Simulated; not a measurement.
# Geometry relaxation, with input and output: C3H6S

C3H6S, SMILES CCC=S, computed with RKS PBE-D4/def2-SVP.

The geometry: force-field start. Figures and captions count atoms from 1; the log counts them from 0 in places.

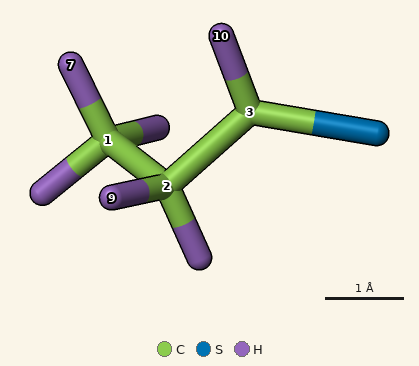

**Figure 1.** The input geometry (stick view, seen at a tilt; atoms are numbered from 1 in the order of the input). Bond lengths as drawn: C–C 1.46 to 1.49 Å, C–H 1.05 to 1.15 Å and C–S 1.65 Å.

## Input file
```yaml
crystal:
  periodic: [false, false, false]
  atoms:
    - {symbol: C, position_ang: [-0.519900, 0.979900, 0.055600]}
    - {symbol: C, position_ang: [-0.219500, -0.405200, 0.423800]}
    - {symbol: C, position_ang: [0.924600, -0.878700, -0.408900]}
    - {symbol: S, position_ang: [0.900100, -2.133400, -1.487100]}
    - {symbol: H, position_ang: [-0.866300, 1.080600, -1.025200]}
    - {symbol: H, position_ang: [-1.395800, 1.406800, 0.658200]}
    - {symbol: H, position_ang: [0.313900, 1.695900, 0.189900]}
    - {symbol: H, position_ang: [-1.050000, -1.033900, 0.289800]}
    - {symbol: H, position_ang: [0.084200, -0.419700, 1.521100]}
    - {symbol: H, position_ang: [1.911700, -0.343500, -0.214300]}
basis:
  gaussian: {orbitals: def2-SVP}
hamiltonian: {xc: pbe, dispersion: d4}
relax: {f_tol: 0.03, max_steps: 200}
```

Hardware: 2 threads of AMD EPYC, 23 GiB of memory available, shared host.

Run as:
```bash
dft run in.yaml --threads 2 --pin off --events-out ev --progress --plain --max-ram 4352MiB
```

## The program's output
```
Functional definition: PBE
  name "PBE"
  cite "Perdew, Burke & Ernzerhof, Phys. Rev. Lett. 77, 3865 (1996) doi:10.1103/PhysRevLett.77.3865"
  parent pbe
  parameter kappa = 0.804
  parameter beta = 0.06672455060314922
  exchange = pbe_x(kappa = kappa, mu = beta*pi^2/3)
  correlation = pbe_c(beta = beta)
1027 factors; their error is unknown
mean field evaluation 1: about -14016.0689 eV, gradient 6.9e1 eV
mean field evaluation 2: about -13979.1261 eV, gradient 1.3e2 eV
mean field evaluation 4: about -14027.6094 eV, gradient 1.8e1 eV
mean field evaluation 8: about -14028.6065 eV, gradient 1.6e-1 eV
mean field evaluation 16: about -14028.5506 eV, gradient 2.5e-4 eV
mean field -14028.55059992 eV, -515.5397256539 hartree, gradient 1.3e-5 eV, S^2 0.000000; 0 other end points of the search recorded, 0 dependent functions left out
the calculation of the forces begins
reference -14028.55062766 eV, -515.5397266732 hartree; 20, 20 occupied and 70, 70 virtual orbitals, 1027 factors
relax step   1: F+E_penalty+E_count = -14028.73239636 eV  Δ(F+E_penalty+E_count) = +0.000e0 eV  max|allowed force component| = 2.827e0 eV/Å  Δτ_max = 0.0000 Å  (29 SCF iters, accepted)
these checks for a lower state are left out or cut short: starts, cluster_reference, orbital_swaps, neighbouring_geometries, increment
1027 factors; their error is unknown
mean field -14028.68925617 eV, -515.5448211771 hartree, gradient 1.4e-5 eV, S^2 0.000000; 0 other end points of the search recorded, 0 dependent functions left out
the calculation of the forces begins
reference -14028.68928411 eV, -515.5448222040 hartree; 20, 20 occupied and 70, 70 virtual orbitals, 1027 factors
relax step   2: F+E_penalty+E_count = -14028.87057053 eV  Δ(F+E_penalty+E_count) = -1.382e-1 eV  max|allowed force component| = 1.303e0 eV/Å  Δτ_max = 0.1142 Å  (29 SCF iters, accepted)
these checks for a lower state are left out or cut short: starts, cluster_reference, orbital_swaps, neighbouring_geometries, increment
1027 factors; their error is unknown
mean field evaluation 32: about -14028.7688 eV, gradient 9.8e-6 eV
mean field -14028.76883634 eV, -515.5477456945 hartree, gradient 9.8e-6 eV, S^2 0.000000; 0 other end points of the search recorded, 0 dependent functions left out
the calculation of the forces begins
reference -14028.76886454 eV, -515.5477467309 hartree; 20, 20 occupied and 70, 70 virtual orbitals, 1027 factors
relax step   3: F+E_penalty+E_count = -14028.94884210 eV  Δ(F+E_penalty+E_count) = -7.827e-2 eV  max|allowed force component| = 6.425e-1 eV/Å  Δτ_max = 0.0666 Å  (29 SCF iters, accepted)
these checks for a lower state are left out or cut short: starts, cluster_reference, orbital_swaps, neighbouring_geometries, increment
1027 factors; their error is unknown
mean field -14028.78574491 eV, -515.5483670731 hartree, gradient 8.5e-6 eV, S^2 0.000000; 0 other end points of the search recorded, 0 dependent functions left out
the calculation of the forces begins
reference -14028.78577324 eV, -515.5483681140 hartree; 20, 20 occupied and 70, 70 virtual orbitals, 1027 factors
relax step   4: F+E_penalty+E_count = -14028.96532836 eV  Δ(F+E_penalty+E_count) = -1.649e-2 eV  max|allowed force component| = 4.587e-1 eV/Å  Δτ_max = 0.0305 Å  (32 SCF iters, accepted)
these checks for a lower state are left out or cut short: starts, cluster_reference, orbital_swaps, neighbouring_geometries, increment
1027 factors; their error is unknown
mean field -14028.79186222 eV, -515.5485918799 hartree, gradient 8.5e-6 eV, S^2 0.000000; 0 other end points of the search recorded, 0 dependent functions left out
the calculation of the forces begins
reference -14028.79189054 eV, -515.5485929206 hartree; 20, 20 occupied and 70, 70 virtual orbitals, 1027 factors
relax step   5: F+E_penalty+E_count = -14028.97152900 eV  Δ(F+E_penalty+E_count) = -6.201e-3 eV  max|allowed force component| = 2.828e-1 eV/Å  Δτ_max = 0.0133 Å  (30 SCF iters, accepted)
these checks for a lower state are left out or cut short: starts, cluster_reference, orbital_swaps, neighbouring_geometries, increment
1027 factors; their error is unknown
mean field -14028.79246921 eV, -515.5486141863 hartree, gradient 8.4e-6 eV, S^2 0.000000; 0 other end points of the search recorded, 0 dependent functions left out
the calculation of the forces begins
reference -14028.79249749 eV, -515.5486152257 hartree; 20, 20 occupied and 70, 70 virtual orbitals, 1027 factors
relax step   6: F+E_penalty+E_count = -14028.97190702 eV  Δ(F+E_penalty+E_count) = -3.780e-4 eV  max|allowed force component| = 1.731e-1 eV/Å  Δτ_max = 0.0327 Å  (31 SCF iters, accepted)
these checks for a lower state are left out or cut short: starts, cluster_reference, orbital_swaps, neighbouring_geometries, increment
1027 factors; their error is unknown
mean field -14028.79350902 eV, -515.5486523989 hartree, gradient 8.4e-6 eV, S^2 0.000000; 0 other end points of the search recorded, 0 dependent functions left out
the calculation of the forces begins
reference -14028.79353726 eV, -515.5486534366 hartree; 20, 20 occupied and 70, 70 virtual orbitals, 1027 factors
relax step   7: F+E_penalty+E_count = -14028.97309739 eV  Δ(F+E_penalty+E_count) = -1.190e-3 eV  max|allowed force component| = 7.184e-2 eV/Å  Δτ_max = 0.0268 Å  (32 SCF iters, accepted)
these checks for a lower state are left out or cut short: starts, cluster_reference, orbital_swaps, neighbouring_geometries, increment
1027 factors; their error is unknown
mean field evaluation 64: about -14028.7943 eV, gradient 2.5e-1 eV
mean field -14028.79445289 eV, -515.5486870853 hartree, gradient 8.4e-6 eV, S^2 0.000000; 0 other end points of the search recorded, 0 dependent functions left out
the calculation of the forces begins
reference -14028.79448118 eV, -515.5486881249 hartree; 20, 20 occupied and 70, 70 virtual orbitals, 1027 factors
relax step   8: F+E_penalty+E_count = -14028.97388383 eV  Δ(F+E_penalty+E_count) = -7.864e-4 eV  max|allowed force component| = 3.399e-2 eV/Å  Δτ_max = 0.0272 Å  (32 SCF iters, accepted)
these checks for a lower state are left out or cut short: starts, cluster_reference, orbital_swaps, neighbouring_geometries, increment
1027 factors; their error is unknown
mean field -14028.79447495 eV, -515.5486878962 hartree, gradient 2.2e-5 eV, S^2 0.000000; 0 other end points of the search recorded, 0 dependent functions left out
the calculation of the forces begins
reference -14028.79450325 eV, -515.5486889359 hartree; 20, 20 occupied and 70, 70 virtual orbitals, 1027 factors
relax step   9: F+E_penalty+E_count = -14028.97396625 eV  Δ(F+E_penalty+E_count) = -8.241e-5 eV  max|allowed force component| = 1.146e-2 eV/Å  Δτ_max = 0.0052 Å  (24 SCF iters, accepted)
```

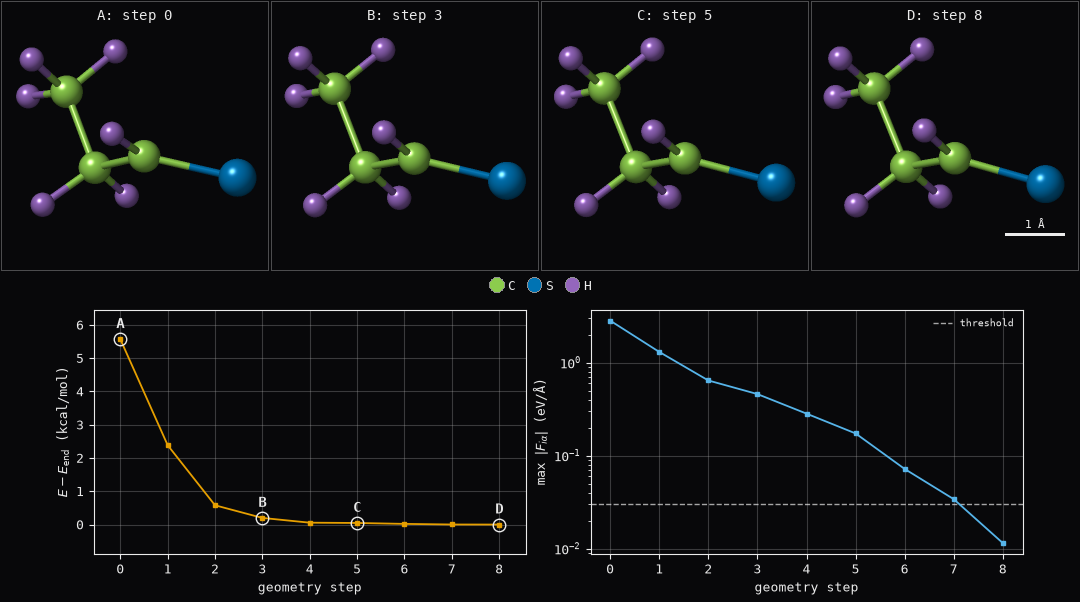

**Figure 2.** Frames of the relaxation (ball-and-stick view, seen at a tilt) above the curves, on which the letters mark them (the first geometry is step 0 here and step 1 in the log).

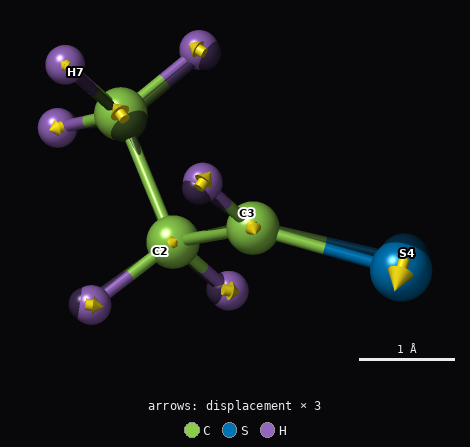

**Figure 3.** Start (faint) and end (solid) with the displacements as yellow arrows, magnified 3 times (ball-and-stick view, seen at a tilt). The two geometries are laid on each other by the best rigid fit. The atom that moves furthest after the best rigid fit is S4 (0.13 Å). By element the largest moves are S 0.13 Å, C 0.08 Å, H 0.08 Å. Among the contacts that change: C1–C2 1.464 → 1.538 Å, C2–H8 1.050 → 1.109 Å, C1–H6 1.146 → 1.108 Å, C1–H5 1.139 → 1.109 Å. Among the angles that change: H5–C1–H6 103.5° → 108.0°, C1–C2–C3 108.5° → 112.3°, C2–C1–H7 115.3° → 111.6°. Over 8 geometry steps the energy falls by 5.57 kcal/mol. Largest force component: 2.8 eV/Å at the start, 0.011 eV/Å at the end. (Atoms are counted from 1 in the order of the input.)

```
1027 factors; their error is unknown
mean field -14028.79447495 eV, -515.5486878962 hartree, gradient 2.2e-5 eV, S^2 0.000000; 1 other end points of the search recorded, 0 dependent functions left out
the calculation of the forces begins
reference -14028.79450325 eV, -515.5486889359 hartree; 20, 20 occupied and 70, 70 virtual orbitals, 1027 factors
Total energy: -14028.97399454 eV, -515.5552851193 hartree
Atom 0 at    -0.554981     1.051937     0.055184 Å, force    -0.006771     0.000085     0.000486 eV/Å
Atom 1 at    -0.207910    -0.407035     0.398086 Å, force    -0.002420     0.004717     0.002140 eV/Å
Atom 2 at     0.953593    -0.917693    -0.399460 Å, force     0.000990    -0.011461     0.004446 eV/Å
Atom 3 at     0.951254    -2.209071    -1.394973 Å, force     0.000147     0.003038    -0.001156 eV/Å
Atom 4 at    -0.882130     1.142547    -1.000098 Å, force     0.002058    -0.001111     0.001269 eV/Å
Atom 5 at    -1.375902     1.420766     0.701297 Å, force    -0.000803     0.001528    -0.000295 eV/Å
Atom 6 at     0.315884     1.724285     0.198461 Å, force     0.001442    -0.000324     0.000487 eV/Å
Atom 7 at    -1.079766    -1.075763     0.250069 Å, force     0.003663     0.001246    -0.003503 eV/Å
Atom 8 at     0.077012    -0.463513     1.475567 Å, force     0.003633     0.000746    -0.002325 eV/Å
Atom 9 at     1.885947    -0.317660    -0.281233 Å, force    -0.001939     0.001537    -0.001549 eV/Å
Dipole moment:    -0.092624     0.383542     0.298423 e Å
```

## Trajectory as extended XYZ (Å, eV, eV/Å), 9 frames, from step=1 to step=9
```
10
Properties=species:S:1:pos:R:3:forces:R:3 step=1 energy=-14028.73240
C    -0.5199    0.9799    0.0556   -2.1010   2.8272  -0.8197
C    -0.2195   -0.4052    0.4238    2.2788  -0.1586   1.1887
C     0.9246   -0.8787   -0.4089    1.0275  -1.0112  -0.1252
S     0.9001   -2.1334   -1.4871   -0.0483   0.7532   0.4968
H    -0.8663    1.0806   -1.0252    0.3783  -0.1677   0.7206
H    -1.3958    1.4068    0.6582    0.7805  -0.3995  -0.3861
H     0.3139    1.6959    0.1899    0.1646  -0.0747   0.0235
H    -1.0500   -1.0339    0.2898   -1.6756  -1.3673  -0.2223
H     0.0842   -0.4197    1.5211   -0.1068  -0.2000  -0.6471
H     1.9117   -0.3435   -0.2143   -0.6980  -0.2015  -0.2293
10
Properties=species:S:1:pos:R:3:forces:R:3 step=2 energy=-14028.87057
C    -0.5327    1.0070    0.0484   -0.6692   1.1090  -0.4253
C    -0.2135   -0.4129    0.4379    0.8268  -0.5424   0.7575
C     0.9583   -0.9512   -0.3274    0.2681   0.6009  -1.3027
S     0.8972   -2.1032   -1.5053    0.0683   0.2145   0.6656
H    -0.8428    1.0846   -1.0248    0.1300  -0.1174   0.2679
H    -1.3834    1.4270    0.6463    0.2920  -0.2430  -0.1092
H     0.3186    1.7051    0.1831    0.0957  -0.0707   0.0364
H    -1.0715   -1.0712    0.2961   -0.4609  -0.3729  -0.0565
H     0.0662   -0.4420    1.5250   -0.1331   0.0178  -0.1448
H     1.8866   -0.2944   -0.2763   -0.4179  -0.5958   0.3110
10
Properties=species:S:1:pos:R:3:forces:R:3 step=3 energy=-14028.94884
C    -0.5498    1.0297    0.0514   -0.3351   0.5983  -0.1842
C    -0.2107   -0.4076    0.4245    0.3955  -0.2726   0.1956
C     0.9512   -0.9227   -0.3740    0.3970  -0.1391  -0.6425
S     0.9188   -2.1557   -1.4705   -0.0156   0.4933   0.5599
H    -0.8604    1.1125   -1.0148    0.0518  -0.0847   0.1217
H    -1.3898    1.4292    0.6646    0.1275  -0.1418  -0.0371
H     0.3059    1.7226    0.1914    0.0551  -0.0681   0.0264
H    -1.0746   -1.0793    0.2867   -0.1430  -0.0997  -0.0354
H     0.0807   -0.4483    1.5038   -0.0449   0.0151  -0.0756
H     1.9117   -0.3317   -0.2601   -0.4884  -0.3006   0.0712
10
Properties=species:S:1:pos:R:3:forces:R:3 step=4 energy=-14028.96533
C    -0.5578    1.0440    0.0513   -0.0235   0.1790  -0.0296
C    -0.2060   -0.4053    0.4167    0.0415  -0.1422  -0.0437
C     0.9517   -0.9158   -0.3884    0.2359  -0.3361  -0.3980
S     0.9275   -2.1757   -1.4492   -0.0285   0.4587   0.4178
H    -0.8674    1.1246   -1.0102   -0.0072  -0.0423   0.0008
H    -1.3903    1.4264    0.6752    0.0000  -0.0525   0.0217
H     0.3034    1.7298    0.1955    0.0138  -0.0439   0.0121
H    -1.0745   -1.0835    0.2777    0.0380   0.0588  -0.0076
H     0.0865   -0.4516    1.4919   -0.0047   0.0240   0.0098
H     1.9099   -0.3440   -0.2577   -0.2653  -0.1035   0.0166
10
Properties=species:S:1:pos:R:3:forces:R:3 step=5 energy=-14028.97153
C    -0.5588    1.0490    0.0506    0.0621   0.0083   0.0193
C    -0.2033   -0.4050    0.4116   -0.0657  -0.0504  -0.0567
C     0.9532   -0.9153   -0.3920    0.0489  -0.2828  -0.2320
S     0.9299   -2.1790   -1.4365   -0.0177   0.2547   0.2198
H    -0.8715    1.1268   -1.0090   -0.0193  -0.0099  -0.0254
H    -1.3883    1.4208    0.6823   -0.0269  -0.0070   0.0233
H     0.3057    1.7298    0.1964   -0.0055  -0.0165   0.0009
H    -1.0735   -1.0814    0.2706    0.0537   0.0630   0.0029
H     0.0872   -0.4511    1.4867    0.0041   0.0154   0.0277
H     1.9023   -0.3459   -0.2578   -0.0337   0.0252   0.0201
10
Properties=species:S:1:pos:R:3:forces:R:3 step=6 energy=-14028.97191
C    -0.5562    1.0509    0.0515    0.0670  -0.0372   0.0174
C    -0.2092   -0.4072    0.4023   -0.0236  -0.0598  -0.0556
C     0.9491   -0.9201   -0.3986    0.0392  -0.0890  -0.0799
S     0.9527   -2.1964   -1.4209   -0.0240   0.1731   0.1433
H    -0.8811    1.1383   -1.0031   -0.0180  -0.0204  -0.0464
H    -1.3772    1.4212    0.6933   -0.0336   0.0312   0.0448
H     0.3164    1.7222    0.1895   -0.0073   0.0059   0.0173
H    -1.0852   -1.0747    0.2684    0.0231   0.0094  -0.0198
H     0.0922   -0.4616    1.4745   -0.0271   0.0298   0.0324
H     1.8815   -0.3238   -0.2541    0.0041  -0.0430  -0.0536
10
Properties=species:S:1:pos:R:3:forces:R:3 step=7 energy=-14028.97310
C    -0.5546    1.0500    0.0528   -0.0068  -0.0354  -0.0337
C    -0.2111   -0.4100    0.3983    0.0175   0.0307   0.0196
C     0.9542   -0.9177   -0.3947    0.0229  -0.0509  -0.0231
S     0.9550   -2.1919   -1.4153   -0.0047   0.0718   0.0564
H    -0.9006    1.1315   -0.9959   -0.0117   0.0204  -0.0334
H    -1.3590    1.4290    0.7113   -0.0402   0.0105   0.0202
H     0.3216    1.7199    0.1722    0.0148  -0.0174   0.0099
H    -1.0809   -1.0814    0.2506   -0.0072   0.0246  -0.0089
H     0.0702   -0.4564    1.4764    0.0203  -0.0352   0.0162
H     1.8881   -0.3242   -0.2529   -0.0049  -0.0191  -0.0232
10
Properties=species:S:1:pos:R:3:forces:R:3 step=8 energy=-14028.97388
C    -0.5552    1.0526    0.0551   -0.0170   0.0010  -0.0015
C    -0.2078   -0.4063    0.3965    0.0058   0.0015  -0.0120
C     0.9546   -0.9194   -0.3979   -0.0097  -0.0126  -0.0269
S     0.9527   -2.2099   -1.3951   -0.0026   0.0118   0.0126
H    -0.8871    1.1435   -0.9986    0.0073   0.0024  -0.0038
H    -1.3744    1.4202    0.7044    0.0034   0.0024  -0.0029
H     0.3157    1.7253    0.1965    0.0022  -0.0012  -0.0025
H    -1.0789   -1.0750    0.2477   -0.0123  -0.0062  -0.0017
H     0.0764   -0.4614    1.4730    0.0085  -0.0083   0.0340
H     1.8870   -0.3207   -0.2787    0.0144   0.0092   0.0048
10
Properties=species:S:1:pos:R:3:forces:R:3 step=9 energy=-14028.97397
C    -0.5550    1.0519    0.0552   -0.0068   0.0001   0.0005
C    -0.2079   -0.4070    0.3981   -0.0024   0.0047   0.0021
C     0.9536   -0.9177   -0.3995    0.0010  -0.0115   0.0044
S     0.9513   -2.2091   -1.3950    0.0001   0.0030  -0.0012
H    -0.8821    1.1425   -1.0001    0.0021  -0.0011   0.0013
H    -1.3759    1.4208    0.7013   -0.0008   0.0015  -0.0003
H     0.3159    1.7243    0.1985    0.0014  -0.0003   0.0005
H    -1.0798   -1.0758    0.2501    0.0037   0.0012  -0.0035
H     0.0770   -0.4635    1.4756    0.0036   0.0007  -0.0023
H     1.8859   -0.3177   -0.2812   -0.0019   0.0015  -0.0015
```

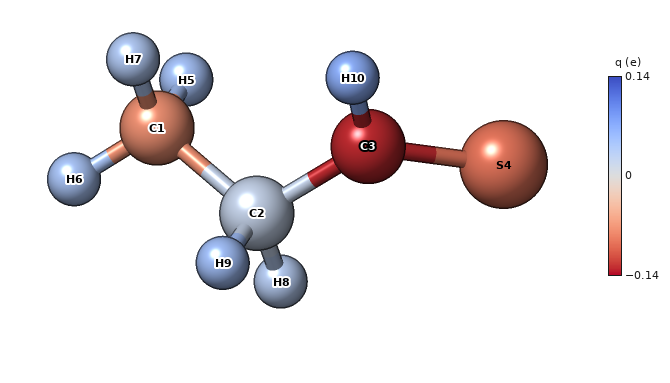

**Figure 4.** Mulliken charges, as the colour of each atom (ball-and-stick view, seen at a tilt; atoms are numbered from 1 in the order of the input). By element: C −0.13 to +0.02, S −0.09 and H +0.03 to +0.07 e.

## Summary

| quantity | value |
| --- | --- |
| outcome | converged |
| total energy | −14028.9740 eV |
| mean-field energy | −14028.7945 eV |
| dispersion energy | −0.1795 eV |
| SCF solution under orbital rotations | stable |
| largest force (length of the vector) at the end | 0.012 eV/Å |
| dipole moment | 2.38 D |
| wall time | 11 s (CPU time 20 s) |
| peak memory | 0.13 GiB |
